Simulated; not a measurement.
# Which axis? Three views of Ti₂O₃

Tistarite (Ti₂O₃), trigonal, space group R3̄c (No. 167), with a = 4.992 Å and c = 13.760 Å. Cell and atoms were relaxed with LDA.

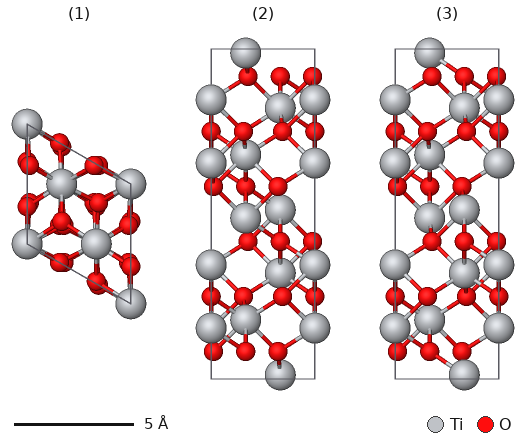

**Which panel looks down c?** Panel (1). Down c the outline of a hexagonal cell is a rhombus with angles of 60° and 120°, 4.99 Å on a side. The other two show rectangles of 4.32 by 13.76 Å, since a and b make an angle of 120° and so one of them is seen foreshortened.

Atoms that lie behind one another merge in such a view: the 46 balls drawn show at 36 places down a, 36 places down b and 28 places down c.

Cost of the run (cell relaxation, LDA, Ti2O3, 10 atoms, k-mesh 9×9×9, cutoff 420 eV): 30 s of wall time on 8 threads of Arm Neoverse V2, shared host.
